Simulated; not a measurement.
# Charge state −1 of Si_N in AlN (P6_3mc), part 2 of 2

Wanted: the geometry of Si_N at charge −1 in AlN (P6_3mc), and the states that it brings. We take a cell of 72 host atoms with 1 N taken out and 1 Si put in.

Plane-wave PAW DFT, r2SCAN; relaxation and single points of a defect supercell at fixed charge in a uniform background.

So far: The structure; Relaxation, r2SCAN.

### 2. Relaxation, r2SCAN (continued)

Level of this step: plane-wave PAW DFT, r2SCAN; relaxation of all atoms of a defect supercell at fixed charge in a uniform background; PAW set soft_1.

The steps of the relaxation:

```tsv
step	energy less that of the first step (eV)	largest force component (eV/Å)
1	0.0000	10.3364
2	-5.9327	2.2779
3	-7.4729	0.4129
4	-7.4984	0.2940
5	-7.5040	0.0575
6	-7.5018	0.0710
7	-7.5045	0.0071
```

Relaxation step 6 was tried and not accepted.

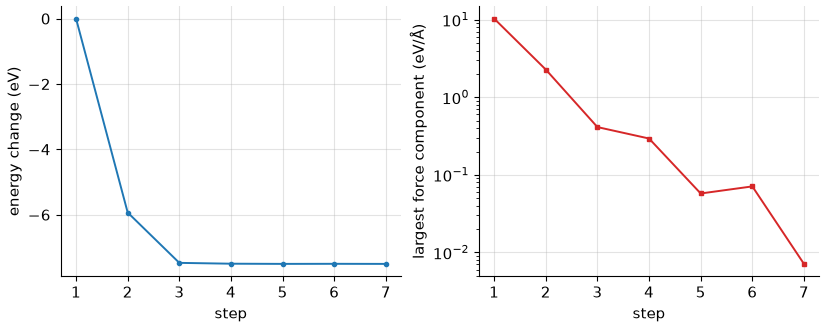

Energy and largest force along the relaxation.

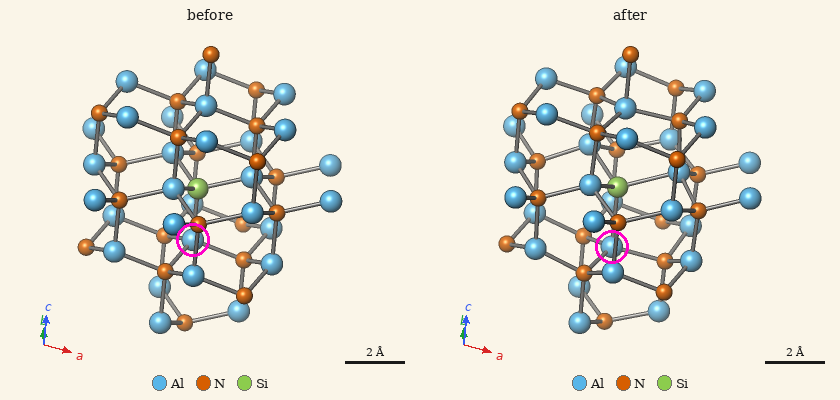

Before and after: the atoms that start within 5 Å of the centre. Al33, which moves most, is ringed if it is among them.

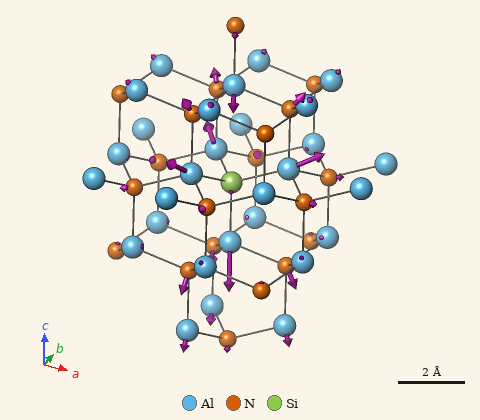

Displacements in the relaxation from the typed sites near the centre, exaggerated, the mean shift taken out; the longest in the cell stands for 0.36 Å.

The atoms that moved most (Å, from the sites as typed, ahead of the random displacement, the mean shift of all atoms taken out):

```tsv
atom	dx	dy	dz	length
Al33	0.002	-0.001	-0.357	0.357
Al34	-0.212	0.123	0.125	0.275
Al26	0.001	-0.244	0.125	0.274
Al58	0.211	0.121	0.124	0.273
Al37	0.000	0.000	-0.167	0.167
N28	0.003	-0.066	-0.145	0.160
N60	0.059	0.031	-0.145	0.159
N36	-0.051	0.030	-0.144	0.156
```

The largest force component ends at 0.0071 eV/Å, within the tolerance of 0.02 eV/Å. The energy fell by 7.50 eV, counted from the randomly displaced start.

Neighbours of Si35 at the end:

```tsv
atom	distance (Å)
Al34	2.169
Al26	2.171
Al58	2.172
Al33	2.222
Al37	2.946
N3	3.178
N67	3.178
N11	3.180
N27	3.180
N43	3.180
N59	3.180
N36	3.190
N28	3.198
N60	3.198
N40	3.238
```

### 3. Levels and charges at this geometry

Defect states can disperse in a cell of this size, so the energy is taken again at a 2×2×2 shifted mesh, on the relaxed structure. This run also reports how far each state near the gap is spread.

The sampling is now a 2×2×2 shifted mesh.

qm1.point/input.yaml reads:

```yaml
crystal:
  checkpoint: "../qm1.relax.run"
  host: checkpoint
total_charge: -1
basis:
  ecutwfc: 500
  xc_grid: 2
hamiltonian:
  xc: r2scan
  pseudopotentials: { kind: paw, paw: { folder: soft_1 } }
kpoints:
  mp_grid: { grid: [2, 2, 2], shift: [0.5, 0.5, 0.5] }
scf:
  occupations: { method: fermi_dirac, width: 0.01 }
  max_iter: 60
output:
  forces: true
  eigenvalues: true
  charged_corrections:
    epsilon: [4.49, 4.49, 4.72]
    static_epsilon: [8.15, 8.15, 9.65]
    defect_position: [0.555556, 0.444444, 0.440398]
  eigenstates: { localisation: true }
  populations: true
  band_densities: [{ bands: [v1, v1] }, { bands: [c1, c1] }]
  write_density: true
  write_potential: true
  volumetric_format: npy
checkpoint:
  read: "../qm1.relax.run"
  write: "../qm1.point.run"
  compress: false
  write_wavefunctions: false
  write_every: 100000
```

Run with:

```console
$ dft run input.yaml --threads 4 --pin off --max-ram 7536MiB --backend cpu --events-out ev --progress --plain --runs-dir out
```

Numbers of over 12 decimals in the logs are rounded to 6 here.

What it wrote:

```text
[...]
crystal.checkpoint: the structure is that of <dir>, a `relax` run, at its step 7: its result, under r2scan at a charge of -1 e; 72 atoms read, 0 with a starting moment; crystal.structure_sha256 for this input is
[...]
Crystal: 72 atoms, lattice volume = 748.907 Å³
Basis set: ecut = 500 eV, 18913 PW (Γ), exchange–correlation on 144×144×150 points (8 copies of the dense FFT grid, shifted against one another)
Bands: 216, of which v1, the nominal top of the filled ones, is band 144 counted from 1 (143 counted from 0)
Symmetry: 1 space group operations
[...]
k-points: 4 of 8 (time reversal used)
[...]
Stability of the state it starts from, as read at its close in the unpolarized treatment: not read negative (Ritz values of 1 − χ₀K, real part plus size of imaginary part, from 0.96 to 1.6, by its mixing steps under no symmetry)
[...]
SCF iter   6: F=-33660.922019 eV  HF=-33660.922019 eV  |F-HF|=9.21e-9  |Δ(HF+E_count)|=   3.36e-7  Δρ=3.09e-6  dr2=5.02e-8  dr2_τ=5.27e-9  ethr=3.47e-11  ⟨swp⟩=11.8  Hψ=5703  notcnv=0
SCF 1 converged in 6 iterations: F = -33660.922019 eV  dr2 = 5.02e-8
[...]
SCF converged after 6 iterations
Free energy (F): -33660.922019 eV
[...]
Internal energy: -33660.922019 eV  (E = F + TS)
E sigma→0 (E₀):  -33660.922019 eV
Fermi energy:    10.887284 eV
[...]
--- Forces (eV/Å), atoms counted from 1 ---
  atom   1  Al     0.02110509    -0.02725699    -0.03079486
  atom   2  Al    -0.04402581     0.02465303    -0.01983901
  atom   3  N      0.06503166    -0.09265415     0.03816176
  [... 7 atoms left out ...]
  atom  11  N      0.04116043    -0.00792133     0.01766493
  [... 14 atoms left out ...]
  atom  26  Al    -0.04183328     0.03308798    -0.02928769
  atom  27  N      0.04329237    -0.01979690     0.01778751
  [... 5 atoms left out ...]
  atom  33  Al     0.02690736    -0.01476610    -0.01898103
  atom  34  Al    -0.01146964     0.00807577    -0.03048866
  atom  35  Si     0.03365377    -0.01673988     0.05540536
  [... 1 atom left out ...]
  atom  37  Al     0.03270095    -0.01565236    -0.02296296
  [... 20 atoms left out ...]
  atom  58  Al    -0.04808007     0.01542170    -0.02912869
  atom  59  N      0.03567463    -0.02556277     0.02437719
  [... 13 atoms left out ...]
  max |Σ_I F_I| component: 8.44e-3 eV/Å
[...]
F Makov-Payne    = n/a  (the rows are of the electrons' constant alone; dft place-levels tells what screens the charge)
[...]
--- Band table (eV) ---
[...]
[... further k-points left out ...]
--- Löwdin populations: 72 sites ---
  site symbol       q [e]
     0     Al      1.8578
     1     Al      1.8502
     2      N      6.0778
  [... 7 atoms left out ...]
    10      N      6.0777
  [... 14 atoms left out ...]
    25     Al      2.0618
    26      N      6.0777
  [... 5 atoms left out ...]
    32     Al      2.0457
    33     Al      2.0629
    34     Si      4.8810
  [... 1 atom left out ...]
    36     Al      1.8670
  [... 20 atoms left out ...]
    57     Al      2.0618
    58      N      6.0777
  [... 13 atoms left out ...]
  spilling = 0.008595 (of n_electrons = 288.000000)
--- Band densities, each state counted as filled ---
  window                                       electrons  max residual (eV)  cut levels
  bands: [v1, v1]                               2.000000             2.7e-9           0
  bands: [c1, c1]                               2.000000             8.5e-5           0
```

Wall time 88 s (4 threads of Arm Neoverse V1, shared host); peak memory 3.9 GiB.

Under r2SCAN at a 2×2×2 shifted mesh the largest force component on this structure is 0.11 eV/Å, so it isn't at rest in these settings.

States next to the filling edge at the first k-point, on the run's own zero (eigenstates.tsv). The participation number counts the atoms that a state is spread over, of 72; bands count from 0.

```tsv
spin	band	energy (eV)	occupation	participation	largest share on	share
both	138	6.583	2.00	39.3	N12	0.05
both	139	6.602	2.00	30.8	N39	0.11
both	140	6.692	2.00	40.1	N39	0.07
both	141	8.823	2.00	6.3	Si35	0.35
both	142	8.926	2.00	5.4	Si35	0.38
both	143	9.113	2.00	5.5	Si35	0.38
both	144	12.724	0.00	50.7	Al10	0.04
both	145	12.825	0.00	60.5	Si35	0.04
both	146	13.026	0.00	56.9	Al58	0.05
both	147	13.080	0.00	65.9	Al34	0.02
both	148	13.143	0.00	65.5	Al26	0.03
```

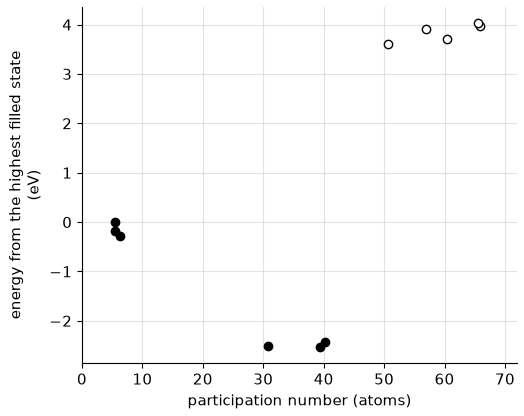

States next to the filling edge at the first k-point: energy against spread. Filled marks are occupied, open marks empty.

Under r2SCAN at the first k-point of a 2×2×2 shifted mesh, the highest filled state is spread over 6 of 72 atoms, and the lowest empty one, 3.61 eV above it, is spread over 51 of 72 atoms.

Löwdin populations of the atoms near the centre, and their excess over far atoms of the same element, which can also hold differences between inequivalent host sites (the log counts sites from 0):

```tsv
atom	distance from the centre (Å)	electrons	excess
Si35	0.03	4.881	-
Al26	2.15	2.062	0.190
Al34	2.16	2.063	0.191
Al58	2.16	2.062	0.190
Al33	2.25	2.046	0.174
Al37	2.92	1.867	-0.005
N3	3.17	6.078	0.000
N27	3.17	6.078	0.000
```

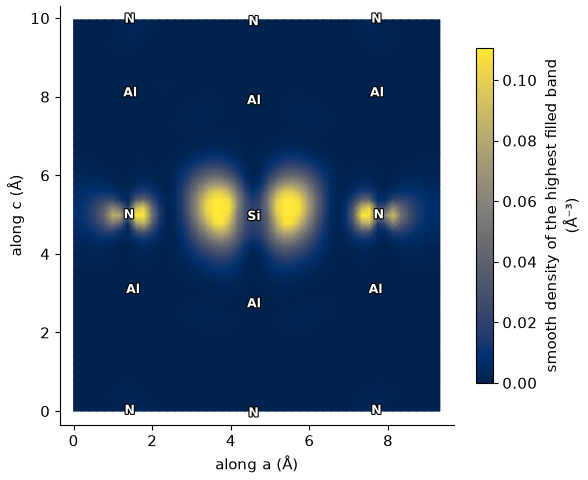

Smooth density of the highest filled band in the ac plane at fractional y = 0.444, through the centre, with atoms of Al and N and Si within 0.45 Å of it.

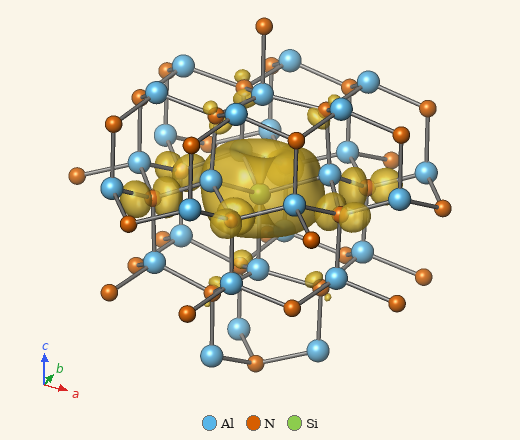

Surface of smooth density of the highest filled band = 0.019 Å⁻³, which holds about 70 % of the integral of its size. Atoms within 5.5 Å of the centre are drawn.

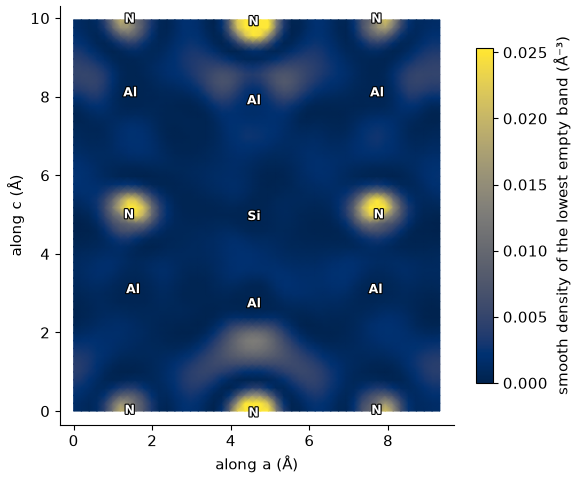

Smooth density of the lowest empty band in the ac plane at fractional y = 0.444, through the centre, with atoms of Al and N and Si within 0.45 Å of it.

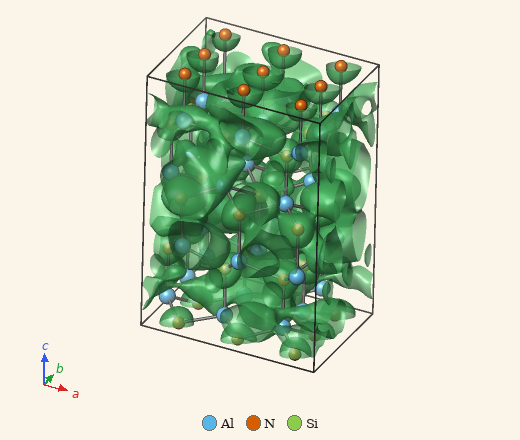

Surface of smooth density of the lowest empty band = 0.0025 Å⁻³, which holds about 70 % of the integral of its size.

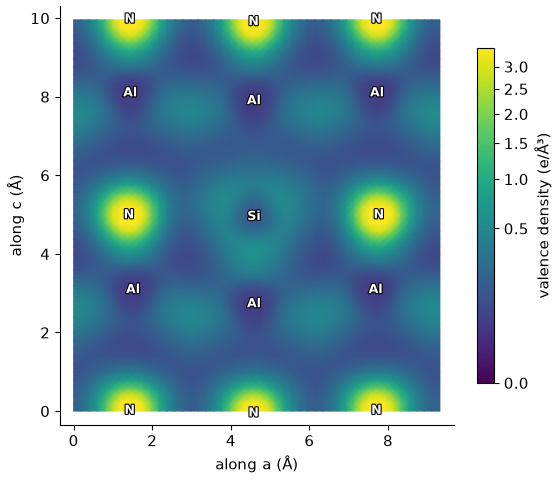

Valence density in the ac plane at fractional y = 0.444, through the centre, with atoms of Al and N and Si within 0.45 Å of it. It is the smooth field of the valence electrons, not physical close to the nuclei. The colour scale is stretched toward low values.

From the caveats of place-levels on the r2SCAN run of this state at a 2×2×2 shifted mesh, each cut to its opening words:

- charge −1: it parts from the run at its places by a charge that spreads by about 1.5 Å along one vector (1.4 Å or more is wide), by its potential at epsilon [4.49, 4.49, [...]
- charge −1: its alignment with the host at atomic sites is doubtful: the mean over the far sites moves by +0.0584 eV from their farther parts to their nearer, more than [...]
- charge −1: its displacements don't fall off away from the defect: farther atoms stand 0.033 Å off the host's places

### 4. Outcome

```
charge                                                                 : −1
total moment                                                           : none, the run has no spin polarisation
energy gained in the first finished relaxation of this state as set up : 7.50 eV, from the randomly displaced start
largest displacement from the ideal sites                              : 0.36 Å
neighbours of Si35                                                     : Al 2.17, Al 2.17, Al 2.17, Al 2.22, Al 2.95, N 3.18, N 3.18, N 3.18, N 3.18, N 3.18, N 3.18, N 3.19, N 3.20, N 3.20 Å
move of Si35 off its site                                              : 0.03 Å
highest filled state at the first k-point                              : spread over 6 of 72 atoms
lowest empty state at the first k-point                                : 3.61 eV above it, spread over 51 of 72 atoms
```

At charge −1 the cell relaxes by 7.50 eV from its start (a figure that depends in part on that start) in its first finished relaxation; after the last one (r2SCAN) atoms stand up to 0.36 Å from the ideal sites; at the first k-point the highest filled state is spread over 6 of 72 atoms and the lowest empty one lies 3.61 eV above it. place-levels (r2SCAN) holds charge −1 at 0 μB, and puts (0/−1) at 2.49 eV above the valence top, with a gap of 4.88 eV. The energy fell by 7.504 eV from the randomly displaced start; against the sites as typed, Al33 ends farthest off, by 0.36 Å, once the mean shift is taken out. Against a neutral run at the same places, place-levels reads the difference in charge as wide (1.50 Å where it is widest against the cell, wide from 1.40 Å); the carrier so read can be that of either run. Limits: r2SCAN makes the gap too small and tends to spread out bound carriers; force components of up to 0.11 eV/Å remain in a run at the final settings.

[Logs are printed without paths, hosts, clocks, repeated set-up lines and the standing remarks that a program may print on its own settings, such as how far it seeks lower states.]

[Hosts, paths, dates, database ids (printed as entryN), source tags and the programs' standing remarks are cut or masked in the printed files.]

[A defect's name tells the site on which it was built; relaxed atoms can leave that site.]

[For some hosts the program warned that the k-mesh of the response run may be too coarse for force constants and the static dielectric constant; such warnings are not shown here.]
